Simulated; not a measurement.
# Charge state −1 of V_O (site 1) in ZnP2O6 (C2/c), part 2 of 2

Aim: the structure, spin and electronic states of V_O (site 1) in ZnP2O6 (C2/c) with charge −1. The model is a cell of 72 host atoms with 1 O taken out.

Plane-wave PAW DFT, PBEsol and LDA; relaxation and single points of a defect supercell at fixed charge in a uniform background.

So far: Set-up; Geometry, PBEsol.

## Step 2: Geometry, PBEsol (continued)

Level of this step: plane-wave PAW DFT, PBEsol; relaxation of all atoms of a defect supercell at fixed charge in a uniform background.

The steps of the relaxation (22 of 23):

```
step  energy less that of the first step (eV)  largest force component (eV/Å)
   1                                   0.0000                          4.8549
   2                                  -1.6500                          3.0269
   3                                  -2.6216                          0.5084
   4                                  -2.8697                          0.3685
   5                                  -2.9276                          0.2541
   6                                  -2.9800                          0.2491
   7                                  -2.9924                          0.1271
   8                                  -2.9993                          0.1907
   9                                  -3.0105                          0.0962
  10                                  -3.0238                          0.1875
  11                                  -2.9950                          0.4419
  13                                  -3.0933                          0.3154
  14                                  -3.1257                          0.2527
  15                                  -3.0744                          0.2603
  16                                  -3.1394                          0.2402
  17                                  -3.1510                          0.1061
  18                                  -3.1358                          0.2710
  19                                  -3.1555                          0.0839
  20                                  -3.1553                          0.0933
  21                                  -3.1571                          0.0440
  22                                  -3.1510                          0.1062
  23                                  -3.1577                          0.0179
```

Relaxation steps 11, 15, 18, 20, 22 were tried and not accepted.

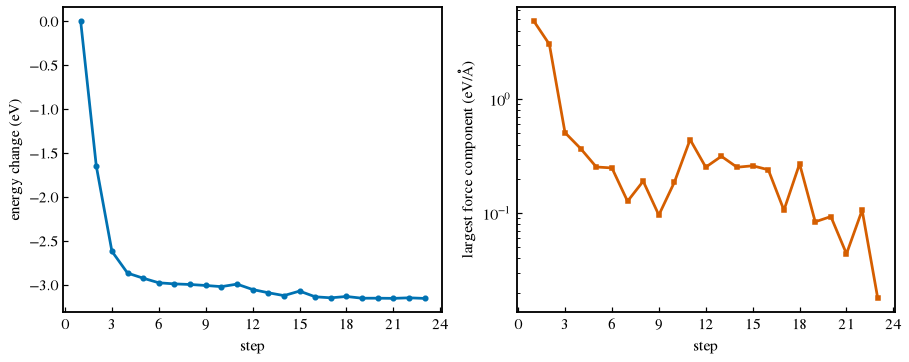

Energy and largest force along the relaxation.

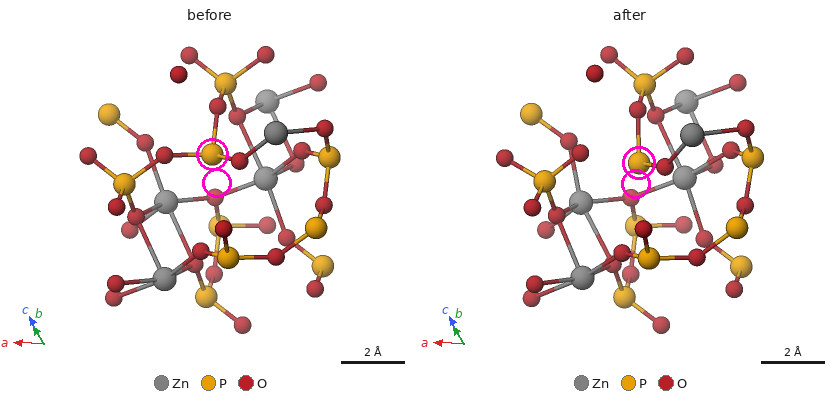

Before and after: the atoms that start within 5 Å of the centre. P13, which moves most, is ringed if it is among them. A ring with no atom in it marks the empty centre. Bonds to atoms that aren't drawn are left out.

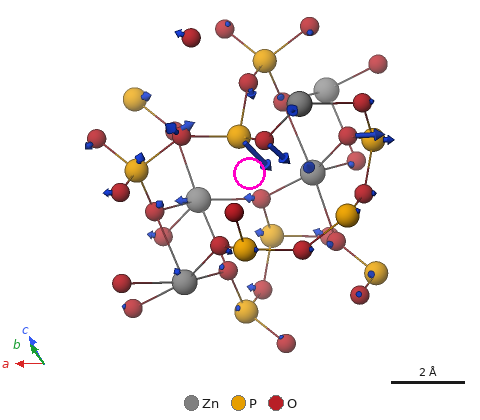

Displacements in the relaxation from the typed sites near the centre, exaggerated; the longest in the cell stands for 0.49 Å. A ring marks the centre wherever it is empty. Bonds to atoms that aren't drawn are left out.

The atoms that moved most (Å, from the sites as typed, ahead of the random displacement):

```
atom      dx      dy      dz  length
 P13  -0.401  -0.108  -0.265   0.493
 O29  -0.268  -0.094  -0.198   0.346
 O38  -0.028  -0.158  -0.274   0.317
 O50   0.161   0.017   0.145   0.217
 O59   0.028  -0.214  -0.010   0.216
 Zn1  -0.136   0.132  -0.008   0.189
 Zn6   0.131  -0.067   0.103   0.180
 O28   0.075  -0.104  -0.100   0.162
```

The largest force component ends at 0.0179 eV/Å, within the tolerance of 0.02 eV/Å. The energy fell by 3.16 eV, counted from the randomly displaced start.

The atoms nearest to the centre after the run:

```
atom  distance (Å)
 P13         1.080
 Zn6         1.925
 Zn3         2.315
 O29         2.402
 O61         2.433
 O67         2.691
 O50         2.751
 O70         2.754
```

## Step 3: Levels and charges at this geometry

Defect states can disperse in a cell of this size, so the energy is taken again at a 2×2×2 shifted mesh, on the relaxed structure. This run also reports how far each state near the gap is spread, and the spin density at the nuclei.

The sampling is now a 2×2×2 shifted mesh.

qm1_M1.point/input.yaml

```yaml
crystal:
  checkpoint: "../qm1_M1.relax.run"
  host: checkpoint
total_charge: -1
basis:
  ecutwfc: 420
  xc_grid: 2
hamiltonian:
  xc: pbesol
kpoints:
  mp_grid: { grid: [2, 2, 2], shift: [0.5, 0.5, 0.5] }
magnetization:
  spin_polarized: true
  initial_magnetization: 1
  spin_locking: { lock_magnetization: hard }
scf:
  occupations: { method: fermi_dirac, width: 0.01 }
  max_iter: 100
output:
  forces: true
  eigenvalues: true
  charged_corrections:
    epsilon: [2.92, 3.0, 2.95]
    static_epsilon: [[6.07, 0.0, -0.33], [0.0, 7.97, 0.0], [-0.33, 0.0, 7.91]]
    defect_position: [0.479477, 0.676018, 0.447377]
  eigenstates: { localisation: true }
  populations: true
  efg: {}
checkpoint:
  read: "../qm1_M1.relax.run"
  write: "../qm1_M1.point.run"
  compress: false
  write_wavefunctions: false
  write_every: 100000
```

Started as:

```bash
$ dft run input.yaml --threads 4 --pin off --max-ram 7536MiB --backend cpu --events-out ev --progress --plain --runs-dir out
```

Numbers of over 12 decimals in the logs are rounded to 6 here.

The program printed:

```text
[...]
crystal.checkpoint: the structure is that of <dir>, a `relax` run, at its step 23: its result, under pbesol at a charge of -1 e; 71 atoms read, 0 with a starting moment; crystal.structure_sha256 for this input is
[...]
Crystal: 71 atoms, lattice volume = 823.122 Å³
Basis set: ecut = 420 eV, 16069 PW (Γ), exchange–correlation on 144×128×180 points (8 copies of the dense FFT grid, shifted against one another)
Bands: 301, of which v1, the nominal top of the filled ones, is band 230 counted from 1 (229 counted from 0)
Symmetry: 1 space group operations
[...]
k-points: 4 of 8 (time reversal used)
[...]
Stability of the state it starts from, as read at its close in the collinear treatment: not read negative (Ritz values of 1 − χ₀K, real part plus size of imaginary part, from 1.0 to 1.0, by its mixing steps under no symmetry); [...]
Starting moments: Σ|m| = 1 μB on 71 of 71 sites; this step starts from the density that it was given
[...]
iter 1 solved again at ethr=3.25e-7 eV; its pass at ethr=3.10e-3 eV (dr2=1.49e-3 eV) is discarded
[...]
SCF iter   7: F=-64464.592477 eV  HF=-64464.592477 eV  |F-HF|=4.02e-9  |Δ(HF+E_count)|=   7.79e-9  Δρ=5.45e-7 (↑5.45e-7 ↓5.19e-7)  dr2=7.73e-9  dr2_m=1.18e-10  M=1.000 μB ∫|m|=1.058 μB  ethr=7.91e-12  ⟨swp⟩=3.1  Hψ=5601  notcnv=0
SCF 1 converged in 7 iterations: F = -64464.592477 eV  dr2 = 7.73e-9
[...]
SCF converged after 7 iterations
[...]
Magnetization: 1.0000 μB (230.0000 up, 229.0000 down)
Absolute magnetization: 1.0614 μB (∫|ρ↑−ρ↓|, with the PAW one-centre terms)
[...]
Per-site moments (μB) at R_I (Å): [(0.00107288, 0.812085), (0.000281362, 0.814701), (0.0011012, 0.817123), [... 68 left out ...]
Free energy (F): -64464.592477 eV
[...]
Internal energy: -64464.592477 eV  (E = F + TS)
E sigma→0 (E₀):  -64464.592477 eV
Fermi energy:    8.422951 (↑ 8.792549, ↓ 6.796422) eV
[...]
--- Forces (eV/Å), atoms counted from 1 ---
  atom   1  Zn    -0.00814265     0.00335931     0.00198233
  atom   2  Zn    -0.00414973    -0.00216416     0.00010750
  atom   3  Zn     0.00114836    -0.00367601     0.00231878
  [... 2 atoms left out ...]
  atom   6  Zn     0.01235874     0.00670294     0.02027848
  [... 6 atoms left out ...]
  atom  13  P     -0.02622710    -0.01058072    -0.03791369
  [... 14 atoms left out ...]
  atom  28  O     -0.00985639     0.00844100     0.01562166
  atom  29  O      0.01740455    -0.01714319    -0.00872107
  [... 13 atoms left out ...]
  atom  43  O      0.00232559     0.00706805     0.01060406
  [... 6 atoms left out ...]
  atom  50  O      0.00546351     0.00692567     0.01197443
  [... 10 atoms left out ...]
  atom  61  O      0.00516014     0.00335161     0.01013913
  [... 5 atoms left out ...]
  atom  67  O      0.00795318     0.00113530     0.00197081
  [... 2 atoms left out ...]
  atom  70  O      0.00300082    -0.00052477    -0.00921820
  [... 1 atom left out ...]
  max |Σ_I F_I| component: 2.72e-5 eV/Å
--- PAW observables at the nuclei: V_zz in 10²¹ V/m², potentials from the cell's mean, atoms counted from 1 ---
  [... 4 lines on atoms farther from the defect left out ...]
  atom   3  Zn V_zz =    -5.009202   η = 0.9500   by run symmetry: allowed
            electrostatic potential = -3941.591719 V   contact ρ = 166244.226855 e/Å³   contact ρ_s (e/Å³): all electrons +0.074081, valence +0.073976
  [... 4 lines on atoms farther from the defect left out ...]
  atom   6  Zn V_zz =    -3.714549   η = 0.3541   by run symmetry: allowed
[...]
atom  13  P  V_zz =   +11.012904   η = 0.6446   by run symmetry: allowed
[...]
atom  28  O  V_zz =    +9.884341   η = 0.2554   by run symmetry: allowed
[...]
atom  29  O  V_zz =   +10.108589   η = 0.1891   by run symmetry: allowed
[...]
atom  43  O  V_zz =    +9.162910   η = 0.4510   by run symmetry: allowed
[...]
atom  50  O  V_zz =    +8.031951   η = 0.6196   by run symmetry: allowed
[...]
atom  61  O  V_zz =   +12.138896   η = 0.5046   by run symmetry: allowed
[...]
atom  67  O  V_zz =    +9.422786   η = 0.4982   by run symmetry: allowed
[...]
atom  70  O  V_zz =    +9.554757   η = 0.7659   by run symmetry: allowed
[...]
--- Charged-cell corrections in eV (Makov–Payne, q = -1.000 e, ε = [2.920, 3.000, 2.950] of the electrons, [[6.070, 0.000, -0.330], [0.000, 7.970, 0.000], [-0.330, 0.000, 7.910]] with the ions) ---
[...]
F Makov-Payne    = n/a  (the rows are of the electrons' constant alone; dft place-levels tells what screens the charge)
[...]
--- Band table (eV; the first three rows and the last of 8) ---
[...]
[... further k-points left out ...]
--- Löwdin populations: 71 sites ---
  site symbol       q [e]    m [muB]
     0     Zn     10.4967    -0.0000
     1     Zn     10.4842     0.0004
     2     Zn     10.4985     0.0023
  [... 2 atoms left out ...]
     5     Zn     10.6814     0.1607
  [... 6 atoms left out ...]
    12      P      4.0915     0.4636
  [... 14 atoms left out ...]
    27      O      6.8691     0.0012
    28      O      6.8695     0.0689
  [... 13 atoms left out ...]
    42      O      6.9015     0.0001
  [... 6 atoms left out ...]
    49      O      6.7709     0.1003
  [... 10 atoms left out ...]
    60      O      6.6993     0.0126
  [... 5 atoms left out ...]
    66      O      6.8900     0.0056
  [... 2 atoms left out ...]
    69      O      6.9405     0.0029
  [... 1 atom left out ...]
  spilling = 0.015381 (of n_electrons = 459.000000)
```

Wall time 2.7 min (4 threads of Arm Neoverse V2, shared host); peak memory 5 GiB.

Reading the cycles: dr2 is the Hartree energy of the density residual (eV), the measure of convergence; HF is the Harris–Foulkes estimate of the energy, which meets the free energy F at convergence.

Under PBEsol at a 2×2×2 shifted mesh the largest force component on this structure is 0.04 eV/Å.

From eigenstates.tsv, first k-point; energies on the run's zero. The participation number counts the atoms that a state is spread over, of 71; bands count from 0.

```
spin  band  energy (eV)  occupation  participation  largest share on  share
down   223        4.056        1.00           25.4               O29   0.12
down   224        4.106        1.00           23.4               O69   0.09
down   225        4.163        1.00           18.7               O70   0.15
down   226        4.332        1.00            9.3               O70   0.21
down   227        4.626        1.00            8.8               O50   0.25
down   228        4.833        1.00            6.3               O50   0.30
down   229        8.749        0.00            6.0               P13   0.32
down   230        9.534        0.00           56.9               Zn3   0.04
down   231       10.139        0.00           17.0               Zn3   0.15
down   232       10.628        0.00           36.2               P13   0.10
down   233       10.815        0.00           48.4               P13   0.06
  up   224        4.087        1.00           23.9               O69   0.09
  up   225        4.140        1.00           18.7               O70   0.15
  up   226        4.280        1.00           10.2               O70   0.20
  up   227        4.514        1.00           10.7               O50   0.19
  up   228        4.707        1.00            5.2               O50   0.35
  up   229        8.075        1.00            5.3               P13   0.35
  up   230        9.496        0.00           58.8               Zn3   0.04
  up   231       10.051        0.00           15.8               Zn3   0.15
  up   232       10.530        0.00           16.6               P13   0.20
  up   233       10.767        0.00           46.0               P13   0.06
  up   234       10.839        0.00           48.8               Zn7   0.05
```

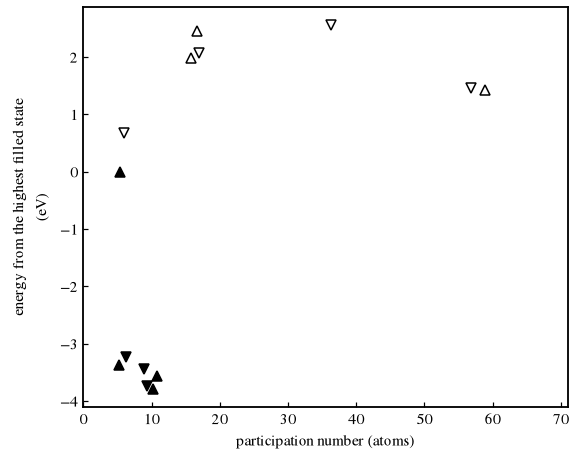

States next to the filling edge at the first k-point: energy against spread. Filled marks are occupied, open marks empty; triangles up and down are the spins.

Under PBEsol at the first k-point of a 2×2×2 shifted mesh, the highest filled state is spin up, spread over 5 of 71 atoms, and the lowest empty one, 0.67 eV above it, is spin down, spread over 6 of 71 atoms.

Valence electrons by atom (Löwdin), nearest atoms first, with the excess over far atoms of the same element, which can also hold differences between inequivalent host sites (the log counts sites from 0):

```
atom  distance from the centre (Å)  electrons  excess
 P13                          1.08      4.092   1.256
 Zn6                          1.92     10.681   0.196
 Zn3                          2.32     10.498   0.013
 O29                          2.40      6.869   0.035
 O61                          2.43      6.699  -0.135
 O67                          2.69      6.890   0.056
 O50                          2.75      6.771  -0.063
 O70                          2.75      6.941   0.106
```

The largest moments in the atoms' spheres: P13 0.08, O50 0.08, Zn6 0.06, O29 0.05, O38 0.03, O69 0.01 μB.

Isotropic hyperfine couplings from the contact spin densities (Fermi contact term with core polarisation, no dipolar part), the largest:

```
atom  isotope  distance from the centre (Å)  contact spin density (e/Å³)  A (MHz)
 P13      31P                          1.08                         3.16    848.7
 Zn6     67Zn                          1.92                         13.8    574.6
 O50      17O                          2.75                        0.840    -75.5
 O38      17O                          3.20                        0.739    -66.4
 P17      31P                          4.42                        0.128     34.5
 O33      17O                          3.14                        0.381    -34.3
 O69      17O                          2.87                        0.333    -29.9
 P22      31P                          4.00                        0.104     28.0
 O67      17O                          2.69                        0.137    -12.3
 P24      31P                          4.08                       0.0394     10.6
```

## Step 4: Single point, LDA

LDA on the same structure is run to see how far the result rests on the functional, though not on the errors that semilocal functionals share; the sampling changes too, to one point at (¼, ¼, ¼), so differences hold both changes.

The sampling is now one point at (¼, ¼, ¼).

qm1_M1.lda/input.yaml

```yaml
crystal:
  checkpoint: "../qm1_M1.relax.run"
  host: checkpoint
total_charge: -1
basis:
  ecutwfc: 420
  xc_grid: 2
hamiltonian:
  xc: lda
kpoints:
  mp_grid: { grid: [1, 1, 1], shift: [0.25, 0.25, 0.25] }
magnetization:
  spin_polarized: true
  initial_magnetization: 1
  spin_locking: { lock_magnetization: hard }
scf:
  occupations: { method: fermi_dirac, width: 0.01 }
  max_iter: 100
output:
  forces: true
  eigenvalues: true
  charged_corrections:
    epsilon: [2.92, 3.0, 2.95]
    static_epsilon: [[6.07, 0.0, -0.33], [0.0, 7.97, 0.0], [-0.33, 0.0, 7.91]]
    defect_position: [0.479477, 0.676018, 0.447377]
checkpoint:
  write: "../qm1_M1.lda.run"
  compress: false
  write_wavefunctions: false
  write_every: 100000
```

The program printed:

```text
[...]
Crystal: 71 atoms, lattice volume = 823.122 Å³
Basis set: ecut = 420 eV, 16069 PW (Γ), exchange–correlation on 144×128×180 points (8 copies of the dense FFT grid, shifted against one another)
Bands: 301, of which v1, the nominal top of the filled ones, is band 230 counted from 1 (229 counted from 0)
Symmetry: 1 space group operations
[...]
k-points: 1
[...]
Starting moments: Σ|m| = 1 μB on 71 of 71 sites
[...]
SCF iter   1: F=—  HF=-63739.223960 eV  |F-HF|=—  |Δ(HF+E_count)|=         —  Δρ=5.96e-2 (↑5.86e-2 ↓5.96e-2)  dr2=1.10e2  dr2_m=1.22e-1  M=1.000 μB ∫|m|=1.049 μB  β_m=0.30  ethr=3.10e-3  ⟨swp⟩=7.0  Hψ=2984  notcnv=0  defer=16
[...]
--- Forces (eV/Å), atoms counted from 1 ---
  atom   1  Zn    -0.01154678    -0.01103227    -0.00494165
  atom   2  Zn     0.01120355    -0.00442315     0.01307889
  atom   3  Zn    -0.05391041     0.06919230     0.01055661
  [... 2 atoms left out ...]
  atom   6  Zn    -0.02064190    -0.03238050    -0.14435469
  [... 6 atoms left out ...]
  atom  13  P      0.34450876    -0.18307065     0.03214681
  [... 14 atoms left out ...]
  atom  28  O     -0.01298061     0.24923433     0.15547348
  atom  29  O      0.01843134     0.17804817    -0.12832158
  [... 13 atoms left out ...]
  atom  43  O     -0.29661711     0.05252271     0.03663237
  [... 6 atoms left out ...]
  atom  50  O     -0.32774424     0.16384932     0.15289307
  [... 10 atoms left out ...]
  atom  61  O     -0.23689438     0.08284003    -0.21871826
  [... 5 atoms left out ...]
  atom  67  O     -0.31426458    -0.00554619     0.04129468
  [... 2 atoms left out ...]
  atom  70  O      0.23079823    -0.02584018    -0.05584919
  [... 1 atom left out ...]
  max |Σ_I F_I| component: 2.68e-5 eV/Å
[...]
--- Band table (eV) ---
[...]
[key lines of the parts left out:]
SCF converged after 13 iterations
Magnetization: 1.0000 μB (230.0000 up, 229.0000 down)
Free energy (F): -63701.242309 eV
Fermi energy:    8.115552 (↑ 8.529155, ↓ 6.462665) eV
```

It took 45 s on 4 threads; peak memory 2.6 GiB; 2.9 min of CPU time.

Under LDA at one point at (¼, ¼, ¼) the largest force component on this structure is 0.34 eV/Å, so it isn't at rest in these settings. Filled and empty levels lie 0.50 eV apart, against 0.67 eV under PBEsol at the same k-points.

The largest moments in the atoms' spheres: P13 0.08, O50 0.07, Zn6 0.07, O29 0.05, O38 0.03, O69 0.01 μB.

From the caveats of place-levels on the PBEsol run of this state at a 2×2×2 shifted mesh, each cut to its opening words:

- charge −1 (1 μB): it parts from the run at its places by a charge that spreads by about 1.4 Å along one vector (1.2 Å or more is wide), by its potential at epsilon [2.92, 3, [...]

## Step 5: Summary of results

```
charge                                                                 : −1
total moment                                                           : 1.00 μB, locked in the input
energy gained in the first finished relaxation of this state as set up : 3.16 eV, from the randomly displaced start
largest displacement from the ideal sites (PBEsol)                     : 0.49 Å
atoms nearest to the centre (PBEsol)                                   : P 1.08, Zn 1.92, Zn 2.32, O 2.40, O 2.43, O 2.69, O 2.75 Å
highest filled state at the first k-point                              : spin up, spread over 5 of 71 atoms
lowest empty state at the first k-point                                : 0.67 eV above it, spin down, spread over 6 of 71 atoms
largest contact hyperfine coupling                                     : 849 MHz (31P, P13)
```

In words: At charge −1 the cell relaxes by 3.16 eV from its start (a figure that depends in part on that start) in its first finished relaxation; after the last one (PBEsol) atoms stand up to 0.49 Å from the ideal sites; at the first k-point the highest filled state is spread over 5 of 71 atoms and the lowest empty one lies 0.67 eV above it. place-levels (PBEsol) holds charge −1 at 1 μB, and puts (0/−1) at 5.07 eV above the valence top, with a gap of 4.82 eV. The energy fell by 3.158 eV from the randomly displaced start; against the sites as typed, P13 ends farthest off, by 0.49 Å. Against a neutral run at the same places, place-levels reads the difference in charge as wide (1.41 Å where it is widest against the cell, wide from 1.20 Å); the carrier so read can be that of either run. What this leaves open: PBEsol makes the gap too small and tends to spread out bound carriers.

[Logs are printed without paths, hosts, clocks, repeated set-up lines and the standing remarks that a program may print on its own settings, such as how far it seeks lower states.]

[Hosts, paths, dates, database ids (printed as entryN), source tags and the programs' standing remarks are cut or masked in the printed files.]

[A defect's name tells the site on which it was built; relaxed atoms can leave that site.]

[For some hosts the program warned that the k-mesh of the response run may be too coarse for force constants and the static dielectric constant; such warnings are not shown here.]
